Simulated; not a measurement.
**NaB+ (doublet): PBE, r2SCAN, PBE0 over a scan of the distance B1–Na2, cc-pVQZ**

Aim: run NaB+ (doublet) with these functionals over a scan of the distance B1–Na2, and hold them against the top wave-function level at the same points.

The runs use an electronic-structure code, Gaussian basis; cc-pVQZ, all electrons in the functionals.

To be run: PBE, r2SCAN, PBE0, at 2.269 Å; 2.580 Å; 2.860 Å; 3.160 Å; 3.477 Å; 3.996 Å; 4.560 Å; 5.325 Å; 6.303 Å; 7.718 Å; 9.603 Å.

47 further runs of the same task are left out: 16 for a known fault of the program, 28 that didn't finish, 3 set aside as unsound or not needed.

### 1 What is computed

The geometry derives from a PBE0/def2-TZVP stationary point (not a proven minimum). One bond is set to the value named and the two fragments are kept rigid.

2 atoms, charge 1, spin multiplicity 2.

Atoms are counted from 1 here; the program's logs count them from 0.

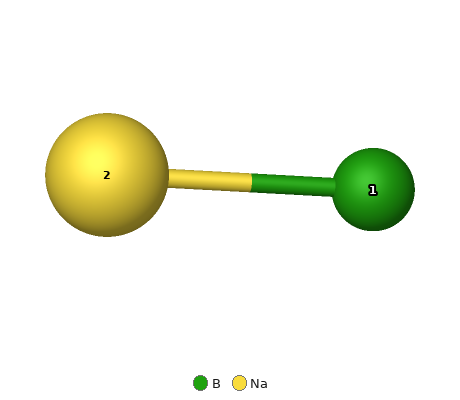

The geometry (boron green, sodium yellow); atoms are numbered from 1 in the order of the file.

No dispersion term is added.

The geometry shown and the zero of energy belong to the point 2.860 Å. The yardstick, UCCSD(T), and other wave-function levels (R restricted, U unrestricted, valence and pair active spaces) come from earlier runs.

### 2 PBE, 2.269 Å

in.yaml

```yaml
crystal:
  periodic: [false, false, false]
  atoms:
    - {symbol: B, position_ang: [0.000000, 0.000000, 0.000000]}
    - {symbol: Na, position_ang: [0.000000, 0.000000, 2.269000]}
basis:
  gaussian: {orbitals: cc-pVQZ}
total_charge: 1
magnetization: {spin_polarized: true, initial_magnetization: 1}
hamiltonian: {xc: {name: PBE}}
output: {orbitals: {seedname: orbitals}}
```

Launch:

```bash
$ dft run in.yaml --threads 1 --pin off --events-out ev --progress --plain --max-ram 2393MiB
```

Log, cut to the lines that bear on the results:

```text
Functional definition: PBE
  name "PBE"
  cite "Perdew, Burke & Ernzerhof, Phys. Rev. Lett. 77, 3865 (1996) doi:10.1103/PhysRevLett.77.3865"
  parent pbe
[...]
433 factors; their error is unknown
[...]
a density is far from that of the atoms, so the factors are made again for it
675 factors; integrals over basis functions are off by at most 1.1e-3 eV
mean field -5077.38999075 eV, -186.5906405815 hartree, gradient 1.5e-5 eV, S^2 0.752618; 0 other end points of the search recorded, 0 dependent functions left out
reference -5077.39004221 eV, -186.5906424727 hartree; 8, 7 occupied and 106, 107 virtual orbitals, 675 factors
Total energy: -5077.39004221 eV, -186.5906424727 hartree
```

Run time: 8.5 s. Hardware: 1 thread of Arm Neoverse V1, shared host.

From the report: ⟨S²⟩ of the determinant 0.753 (pure doublet: 0.75).

### 3 PBE, 2.580 Å

in.yaml: that of step 2 with these lines changed.

```diff
@@ -4,3 +4,3 @@
     - {symbol: B, position_ang: [0.000000, 0.000000, 0.000000]}
-    - {symbol: Na, position_ang: [0.000000, 0.000000, 2.269000]}
+    - {symbol: Na, position_ang: [0.000000, 0.000000, 2.580000]}
 basis:
```

Same command.

Log, cut to the lines that bear on the results:

```text
Functional definition: PBE
  name "PBE"
  cite "Perdew, Burke & Ernzerhof, Phys. Rev. Lett. 77, 3865 (1996) doi:10.1103/PhysRevLett.77.3865"
  parent pbe
[...]
433 factors; their error is unknown
[...]
mean field -5077.74496747 eV, -186.6036857352 hartree, gradient 1.5e-5 eV, S^2 0.752931; 4 other end points of the search recorded, 0 dependent functions left out
reference -5077.74502147 eV, -186.6036877199 hartree; 8, 7 occupied and 106, 107 virtual orbitals, 433 factors
Total energy: -5077.74502147 eV, -186.6036877199 hartree
```

It took 6 s on 1 thread of Arm Neoverse V1, shared host.

From the report: ⟨S²⟩ of the determinant 0.753 (pure doublet: 0.75).

### 4 PBE, 2.860 Å

in.yaml: that of step 3 with these lines changed.

```diff
@@ -4,3 +4,3 @@
     - {symbol: B, position_ang: [0.000000, 0.000000, 0.000000]}
-    - {symbol: Na, position_ang: [0.000000, 0.000000, 2.580000]}
+    - {symbol: Na, position_ang: [0.000000, 0.000000, 2.860400]}
 basis:
```

Launched as before.

Log, cut to the lines that bear on the results:

```text
Functional definition: PBE
  name "PBE"
  cite "Perdew, Burke & Ernzerhof, Phys. Rev. Lett. 77, 3865 (1996) doi:10.1103/PhysRevLett.77.3865"
  parent pbe
[...]
433 factors; their error is unknown
[...]
mean field -5077.81078765 eV, -186.6061045822 hartree, gradient 1.5e-5 eV, S^2 0.753125; 4 other end points of the search recorded, 0 dependent functions left out
reference -5077.81084320 eV, -186.6061066237 hartree; 8, 7 occupied and 106, 107 virtual orbitals, 433 factors
Total energy: -5077.81084320 eV, -186.6061066237 hartree
```

It took 6 s on 1 thread of Arm Neoverse V1, shared host.

From the report: ⟨S²⟩ of the determinant 0.753 (pure doublet: 0.75).

### 5 PBE, 3.160 Å

in.yaml: that of step 4 with these lines changed.

```diff
@@ -4,3 +4,3 @@
     - {symbol: B, position_ang: [0.000000, 0.000000, 0.000000]}
-    - {symbol: Na, position_ang: [0.000000, 0.000000, 2.860400]}
+    - {symbol: Na, position_ang: [0.000000, 0.000000, 3.160000]}
 basis:
```

Same command.

Log, cut to the lines that bear on the results:

```text
Functional definition: PBE
  name "PBE"
  cite "Perdew, Burke & Ernzerhof, Phys. Rev. Lett. 77, 3865 (1996) doi:10.1103/PhysRevLett.77.3865"
  parent pbe
[...]
433 factors; their error is unknown
[...]
mean field -5077.77857366 eV, -186.6049207401 hartree, gradient 8.7e-6 eV, S^2 0.753192; 4 other end points of the search recorded, 0 dependent functions left out
reference -5077.77863080 eV, -186.6049228398 hartree; 8, 7 occupied and 106, 107 virtual orbitals, 433 factors
Total energy: -5077.77863080 eV, -186.6049228398 hartree
```

Wall time 5.5 s (1 thread of Arm Neoverse V1, shared host).

From the report: ⟨S²⟩ of the determinant 0.753 (pure doublet: 0.75).

From 2.860 Å: +0.7 kcal/mol.

### 6 PBE, 3.477 Å

in.yaml: that of step 5 with these lines changed.

```diff
@@ -4,3 +4,3 @@
     - {symbol: B, position_ang: [0.000000, 0.000000, 0.000000]}
-    - {symbol: Na, position_ang: [0.000000, 0.000000, 3.160000]}
+    - {symbol: Na, position_ang: [0.000000, 0.000000, 3.477000]}
 basis:
```

Same command.

Log, cut to the lines that bear on the results:

```text
Functional definition: PBE
  name "PBE"
  cite "Perdew, Burke & Ernzerhof, Phys. Rev. Lett. 77, 3865 (1996) doi:10.1103/PhysRevLett.77.3865"
  parent pbe
[...]
433 factors; their error is unknown
[...]
mean field -5077.70463744 eV, -186.6022036342 hartree, gradient 1.7e-5 eV, S^2 0.753144; 4 other end points of the search recorded, 0 dependent functions left out
reference -5077.70469643 eV, -186.6022058021 hartree; 8, 7 occupied and 106, 107 virtual orbitals, 433 factors
Total energy: -5077.70469643 eV, -186.6022058021 hartree
```

Wall time 5.5 s (1 thread of Arm Neoverse V1, shared host).

From the report: ⟨S²⟩ of the determinant 0.753 (pure doublet: 0.75).

From 2.860 Å: +2.4 kcal/mol.

### 7 PBE, 3.996 Å

in.yaml: that of step 6 with these lines changed.

```diff
@@ -4,3 +4,3 @@
     - {symbol: B, position_ang: [0.000000, 0.000000, 0.000000]}
-    - {symbol: Na, position_ang: [0.000000, 0.000000, 3.477000]}
+    - {symbol: Na, position_ang: [0.000000, 0.000000, 3.996000]}
 basis:
```

The command is unchanged.

Log, cut to the lines that bear on the results:

```text
Functional definition: PBE
  name "PBE"
  cite "Perdew, Burke & Ernzerhof, Phys. Rev. Lett. 77, 3865 (1996) doi:10.1103/PhysRevLett.77.3865"
  parent pbe
[...]
433 factors; their error is unknown
[...]
mean field -5077.57419846 eV, -186.5974100902 hartree, gradient 9.1e-6 eV, S^2 0.752985; 4 other end points of the search recorded, 0 dependent functions left out
reference -5077.57426067 eV, -186.5974123761 hartree; 8, 7 occupied and 106, 107 virtual orbitals, 433 factors
Total energy: -5077.57426067 eV, -186.5974123761 hartree
```

It took 5.5 s on 1 thread of Arm Neoverse V1, shared host.

From the report: ⟨S²⟩ of the determinant 0.753 (pure doublet: 0.75).

From 2.860 Å: +5.5 kcal/mol.

### 8 PBE, 4.560 Å

in.yaml: that of step 7 with these lines changed.

```diff
@@ -4,3 +4,3 @@
     - {symbol: B, position_ang: [0.000000, 0.000000, 0.000000]}
-    - {symbol: Na, position_ang: [0.000000, 0.000000, 3.996000]}
+    - {symbol: Na, position_ang: [0.000000, 0.000000, 4.560000]}
 basis:
```

The command is unchanged.

Log, cut to the lines that bear on the results:

```text
Functional definition: PBE
  name "PBE"
  cite "Perdew, Burke & Ernzerhof, Phys. Rev. Lett. 77, 3865 (1996) doi:10.1103/PhysRevLett.77.3865"
  parent pbe
[...]
433 factors; their error is unknown
[...]
mean field -5077.46136790 eV, -186.5932636436 hartree, gradient 4.0e-6 eV, S^2 0.752858; 4 other end points of the search recorded, 0 dependent functions left out
reference -5077.46143382 eV, -186.5932660658 hartree; 8, 7 occupied and 106, 107 virtual orbitals, 433 factors
Total energy: -5077.46143382 eV, -186.5932660658 hartree
```

It took 6 s on 1 thread of Arm Neoverse V1, shared host.

From the report: ⟨S²⟩ of the determinant 0.753 (pure doublet: 0.75).

From 2.860 Å: +8.1 kcal/mol.

### 9 PBE, 5.325 Å

in.yaml: that of step 8 with these lines changed.

```diff
@@ -4,3 +4,3 @@
     - {symbol: B, position_ang: [0.000000, 0.000000, 0.000000]}
-    - {symbol: Na, position_ang: [0.000000, 0.000000, 4.560000]}
+    - {symbol: Na, position_ang: [0.000000, 0.000000, 5.325000]}
 basis:
```

Launched as before.

Log, cut to the lines that bear on the results:

```text
Functional definition: PBE
  name "PBE"
  cite "Perdew, Burke & Ernzerhof, Phys. Rev. Lett. 77, 3865 (1996) doi:10.1103/PhysRevLett.77.3865"
  parent pbe
[...]
433 factors; their error is unknown
[...]
mean field -5077.36815428 eV, -186.5898381060 hartree, gradient 7.7e-7 eV, S^2 0.752765; 5 other end points of the search recorded, 0 dependent functions left out
reference -5077.36822784 eV, -186.5898408094 hartree; 8, 7 occupied and 106, 107 virtual orbitals, 433 factors
Total energy: -5077.36822784 eV, -186.5898408094 hartree
```

Wall time 11 s (1 thread of Arm Neoverse V1, shared host).

From the report: ⟨S²⟩ of the determinant 0.753 (pure doublet: 0.75).

From 2.860 Å: +10.2 kcal/mol.

### 10 PBE, 6.303 Å

in.yaml: that of step 9 with these lines changed.

```diff
@@ -4,3 +4,3 @@
     - {symbol: B, position_ang: [0.000000, 0.000000, 0.000000]}
-    - {symbol: Na, position_ang: [0.000000, 0.000000, 5.325000]}
+    - {symbol: Na, position_ang: [0.000000, 0.000000, 6.303000]}
 basis:
```

Same command.

Log, cut to the lines that bear on the results:

```text
Functional definition: PBE
  name "PBE"
  cite "Perdew, Burke & Ernzerhof, Phys. Rev. Lett. 77, 3865 (1996) doi:10.1103/PhysRevLett.77.3865"
  parent pbe
[...]
433 factors; their error is unknown
[...]
mean field -5077.32509604 eV, -186.5882557449 hartree, gradient 3.9e-6 eV, S^2 0.752674; 5 other end points of the search recorded, 0 dependent functions left out
reference -5077.32517995 eV, -186.5882588285 hartree; 8, 7 occupied and 106, 107 virtual orbitals, 433 factors
Total energy: -5077.32517995 eV, -186.5882588285 hartree
```

Run time: 9.5 s. Hardware: 1 thread of Arm Neoverse V1, shared host.

From the report: ⟨S²⟩ of the determinant 0.753 (pure doublet: 0.75).

From 2.860 Å: +11.2 kcal/mol.

### 11 PBE, 7.718 Å

in.yaml: that of step 10 with these lines changed.

```diff
@@ -4,3 +4,3 @@
     - {symbol: B, position_ang: [0.000000, 0.000000, 0.000000]}
-    - {symbol: Na, position_ang: [0.000000, 0.000000, 6.303000]}
+    - {symbol: Na, position_ang: [0.000000, 0.000000, 7.718000]}
 basis:
```

The command is unchanged.

Log, cut to the lines that bear on the results:

```text
Functional definition: PBE
  name "PBE"
  cite "Perdew, Burke & Ernzerhof, Phys. Rev. Lett. 77, 3865 (1996) doi:10.1103/PhysRevLett.77.3865"
  parent pbe
[...]
433 factors; their error is unknown
[...]
mean field -5077.33313438 eV, -186.5885511483 hartree, gradient 8.2e-6 eV, S^2 0.752567; 4 other end points of the search recorded, 0 dependent functions left out
reference -5077.33322345 eV, -186.5885544218 hartree; 8, 7 occupied and 106, 107 virtual orbitals, 433 factors
Total energy: -5077.33322345 eV, -186.5885544218 hartree
```

Run time: 9 s. Hardware: 1 thread of Arm Neoverse V1, shared host.

From the report: ⟨S²⟩ of the determinant 0.753 (pure doublet: 0.75).

From 2.860 Å: +11.0 kcal/mol.

### 12 PBE, 9.603 Å

in.yaml: that of step 11 with these lines changed.

```diff
@@ -4,3 +4,3 @@
     - {symbol: B, position_ang: [0.000000, 0.000000, 0.000000]}
-    - {symbol: Na, position_ang: [0.000000, 0.000000, 7.718000]}
+    - {symbol: Na, position_ang: [0.000000, 0.000000, 9.603000]}
 basis:
```

Same command.

Log, cut to the lines that bear on the results:

```text
Functional definition: PBE
  name "PBE"
  cite "Perdew, Burke & Ernzerhof, Phys. Rev. Lett. 77, 3865 (1996) doi:10.1103/PhysRevLett.77.3865"
  parent pbe
[...]
433 factors; their error is unknown
[...]
mean field -5077.37258297 eV, -186.5900008576 hartree, gradient 1.5e-6 eV, S^2 0.752477; 4 other end points of the search recorded, 0 dependent functions left out
reference -5077.37267734 eV, -186.5900043254 hartree; 8, 7 occupied and 106, 107 virtual orbitals, 433 factors
Total energy: -5077.37267734 eV, -186.5900043254 hartree
```

Wall time 8 s (1 thread of Arm Neoverse V1, shared host).

From the report: ⟨S²⟩ of the determinant 0.752 (pure doublet: 0.75).

From 2.860 Å: +10.1 kcal/mol.

### 13 r2SCAN, 2.269 Å

in.yaml

```yaml
crystal:
  periodic: [false, false, false]
  atoms:
    - {symbol: B, position_ang: [0.000000, 0.000000, 0.000000]}
    - {symbol: Na, position_ang: [0.000000, 0.000000, 2.269000]}
basis:
  gaussian: {orbitals: cc-pVQZ}
total_charge: 1
magnetization: {spin_polarized: true, initial_magnetization: 1}
hamiltonian: {xc: {name: r2SCAN}}
output: {forces: true}
```

The command is unchanged.

Log, cut to the lines that bear on the results:

```text
Functional definition: r2SCAN
  name "r2SCAN"
  cite "Furness, Kaplan, Ning, Perdew & Sun, J. Phys. Chem. Lett. 11, 8208 (2020) doi:10.1021/acs.jpclett.0c02405"
  cite "Furness, Kaplan, Ning, Perdew & Sun, J. Phys. Chem. Lett. 11, 9248 (2020) doi:10.1021/acs.jpclett.0c03077"
  parent r2scan
[...]
433 factors; their error is unknown
[...]
mean field -5080.50374173 eV, -186.7050688193 hartree, gradient 8.7e-6 eV, S^2 0.756445; 4 other end points of the search recorded, 0 dependent functions left out
[...]
reference -5080.50375912 eV, -186.7050694587 hartree; 8, 7 occupied and 106, 107 virtual orbitals, 433 factors
Total energy: -5080.50375912 eV, -186.7050694587 hartree
Atom 0 at     0.000000     0.000000     0.000000 Å, force     0.000000    -0.000000    -2.080079 eV/Å
Atom 1 at     0.000000     0.000000     2.269000 Å, force    -0.000000     0.000000     2.080079 eV/Å
Dipole moment:     0.000000    -0.000000     0.363286 e Å
```

Wall time 21 s (1 thread of Arm Neoverse V1, shared host).

From the report: ⟨S²⟩ of the determinant 0.756 (pure doublet: 0.75).

### 14 r2SCAN, 2.580 Å

in.yaml: that of step 13 with these lines changed.

```diff
@@ -4,3 +4,3 @@
     - {symbol: B, position_ang: [0.000000, 0.000000, 0.000000]}
-    - {symbol: Na, position_ang: [0.000000, 0.000000, 2.269000]}
+    - {symbol: Na, position_ang: [0.000000, 0.000000, 2.580000]}
 basis:
```

Launched as before.

Log, cut to the lines that bear on the results:

```text
Functional definition: r2SCAN
  name "r2SCAN"
  cite "Furness, Kaplan, Ning, Perdew & Sun, J. Phys. Chem. Lett. 11, 8208 (2020) doi:10.1021/acs.jpclett.0c02405"
  cite "Furness, Kaplan, Ning, Perdew & Sun, J. Phys. Chem. Lett. 11, 9248 (2020) doi:10.1021/acs.jpclett.0c03077"
  parent r2scan
[...]
433 factors; their error is unknown
[...]
mean field -5080.87705799 eV, -186.7187879389 hartree, gradient 2.1e-5 eV, S^2 0.757148; 5 other end points of the search recorded, 0 dependent functions left out
[...]
reference -5080.87707657 eV, -186.7187886218 hartree; 8, 7 occupied and 106, 107 virtual orbitals, 433 factors
Total energy: -5080.87707657 eV, -186.7187886218 hartree
Atom 0 at     0.000000     0.000000     0.000000 Å, force     0.000000    -0.000000    -0.559620 eV/Å
Atom 1 at     0.000000     0.000000     2.580000 Å, force    -0.000000     0.000000     0.559620 eV/Å
Dipole moment:    -0.000000    -0.000000     0.411531 e Å
```

Wall time 14 s (1 thread of Arm Neoverse V1, shared host).

From the report: ⟨S²⟩ of the determinant 0.757 (pure doublet: 0.75).

### 15 r2SCAN, 2.860 Å

in.yaml

```yaml
crystal:
  periodic: [false, false, false]
  atoms:
    - {symbol: B, position_ang: [0.000000, 0.000000, 0.000000]}
    - {symbol: Na, position_ang: [0.000000, 0.000000, 2.860400]}
basis:
  gaussian: {orbitals: cc-pVQZ}
total_charge: 1
magnetization: {spin_polarized: true, initial_magnetization: 1}
hamiltonian: {xc: {name: r2SCAN}}
```

Launched as before.

Log, cut to the lines that bear on the results:

```text
Functional definition: r2SCAN
  name "r2SCAN"
  cite "Furness, Kaplan, Ning, Perdew & Sun, J. Phys. Chem. Lett. 11, 8208 (2020) doi:10.1021/acs.jpclett.0c02405"
  cite "Furness, Kaplan, Ning, Perdew & Sun, J. Phys. Chem. Lett. 11, 9248 (2020) doi:10.1021/acs.jpclett.0c03077"
  parent r2scan
[...]
433 factors; their error is unknown
[...]
mean field -5080.94680360 eV, -186.7213510427 hartree, gradient 1.5e-5 eV, S^2 0.757674; 5 other end points of the search recorded, 0 dependent functions left out
reference -5080.94682317 eV, -186.7213517622 hartree; 8, 7 occupied and 106, 107 virtual orbitals, 433 factors
Total energy: -5080.94682317 eV, -186.7213517622 hartree
```

Wall time 17 s (1 thread of Arm Neoverse V1, shared host).

From the report: ⟨S²⟩ of the determinant 0.758 (pure doublet: 0.75).

### 16 r2SCAN, 3.160 Å

in.yaml

```yaml
crystal:
  periodic: [false, false, false]
  atoms:
    - {symbol: B, position_ang: [0.000000, 0.000000, 0.000000]}
    - {symbol: Na, position_ang: [0.000000, 0.000000, 3.160000]}
basis:
  gaussian: {orbitals: cc-pVQZ}
total_charge: 1
magnetization: {spin_polarized: true, initial_magnetization: 1}
hamiltonian: {xc: {name: r2SCAN}}
output: {forces: true}
```

The command is unchanged.

Log, cut to the lines that bear on the results:

```text
Functional definition: r2SCAN
  name "r2SCAN"
  cite "Furness, Kaplan, Ning, Perdew & Sun, J. Phys. Chem. Lett. 11, 8208 (2020) doi:10.1021/acs.jpclett.0c02405"
  cite "Furness, Kaplan, Ning, Perdew & Sun, J. Phys. Chem. Lett. 11, 9248 (2020) doi:10.1021/acs.jpclett.0c03077"
  parent r2scan
[...]
433 factors; their error is unknown
[...]
mean field -5080.91366764 eV, -186.7201333190 hartree, gradient 1.5e-5 eV, S^2 0.757959; 5 other end points of the search recorded, 0 dependent functions left out
[...]
reference -5080.91368866 eV, -186.7201340912 hartree; 8, 7 occupied and 106, 107 virtual orbitals, 433 factors
Total energy: -5080.91368866 eV, -186.7201340912 hartree
Atom 0 at     0.000000     0.000000     0.000000 Å, force    -0.000000     0.000000     0.200739 eV/Å
Atom 1 at     0.000000     0.000000     3.160000 Å, force     0.000000    -0.000000    -0.200739 eV/Å
Dipole moment:     0.000000     0.000000     0.557046 e Å
```

It took 21 s on 1 thread of Arm Neoverse V1, shared host.

From the report: ⟨S²⟩ of the determinant 0.758 (pure doublet: 0.75).

From 2.860 Å: +0.8 kcal/mol.

### 17 r2SCAN, 3.477 Å

in.yaml: that of step 16 with these lines changed.

```diff
@@ -4,3 +4,3 @@
     - {symbol: B, position_ang: [0.000000, 0.000000, 0.000000]}
-    - {symbol: Na, position_ang: [0.000000, 0.000000, 3.160000]}
+    - {symbol: Na, position_ang: [0.000000, 0.000000, 3.477000]}
 basis:
```

The command is unchanged.

Log, cut to the lines that bear on the results:

```text
Functional definition: r2SCAN
  name "r2SCAN"
  cite "Furness, Kaplan, Ning, Perdew & Sun, J. Phys. Chem. Lett. 11, 8208 (2020) doi:10.1021/acs.jpclett.0c02405"
  cite "Furness, Kaplan, Ning, Perdew & Sun, J. Phys. Chem. Lett. 11, 9248 (2020) doi:10.1021/acs.jpclett.0c03077"
  parent r2scan
[...]
433 factors; their error is unknown
[...]
mean field -5080.83723749 eV, -186.7173245627 hartree, gradient 1.8e-5 eV, S^2 0.757954; 5 other end points of the search recorded, 0 dependent functions left out
[...]
reference -5080.83726006 eV, -186.7173253918 hartree; 8, 7 occupied and 106, 107 virtual orbitals, 433 factors
Total energy: -5080.83726006 eV, -186.7173253918 hartree
Atom 0 at     0.000000     0.000000     0.000000 Å, force    -0.000000    -0.000000     0.263995 eV/Å
Atom 1 at     0.000000     0.000000     3.477000 Å, force    -0.000000     0.000000    -0.263995 eV/Å
Dipole moment:     0.000000    -0.000000     0.656774 e Å
```

It took 16 s on 1 thread of Arm Neoverse V1, shared host.

From the report: ⟨S²⟩ of the determinant 0.758 (pure doublet: 0.75).

From 2.860 Å: +2.5 kcal/mol.

### 18 r2SCAN, 3.996 Å

in.yaml: that of step 17 with these lines changed.

```diff
@@ -4,3 +4,3 @@
     - {symbol: B, position_ang: [0.000000, 0.000000, 0.000000]}
-    - {symbol: Na, position_ang: [0.000000, 0.000000, 3.477000]}
+    - {symbol: Na, position_ang: [0.000000, 0.000000, 3.996000]}
 basis:
```

The command is unchanged.

Log, cut to the lines that bear on the results:

```text
Functional definition: r2SCAN
  name "r2SCAN"
  cite "Furness, Kaplan, Ning, Perdew & Sun, J. Phys. Chem. Lett. 11, 8208 (2020) doi:10.1021/acs.jpclett.0c02405"
  cite "Furness, Kaplan, Ning, Perdew & Sun, J. Phys. Chem. Lett. 11, 9248 (2020) doi:10.1021/acs.jpclett.0c03077"
  parent r2scan
[...]
433 factors; their error is unknown
[...]
mean field -5080.70338216 eV, -186.7124054699 hartree, gradient 5.0e-6 eV, S^2 0.757642; 5 other end points of the search recorded, 0 dependent functions left out
[...]
reference -5080.70340652 eV, -186.7124063653 hartree; 8, 7 occupied and 106, 107 virtual orbitals, 433 factors
Total energy: -5080.70340652 eV, -186.7124063653 hartree
Atom 0 at     0.000000     0.000000     0.000000 Å, force    -0.000000    -0.000000     0.238004 eV/Å
Atom 1 at     0.000000     0.000000     3.996000 Å, force     0.000000     0.000000    -0.238004 eV/Å
Dipole moment:     0.000000    -0.000000     0.844799 e Å
```

Wall time 18 s (1 thread of Arm Neoverse V1, shared host).

From the report: ⟨S²⟩ of the determinant 0.758 (pure doublet: 0.75).

From 2.860 Å: +5.6 kcal/mol.

(Continued in part 2 of 3.)
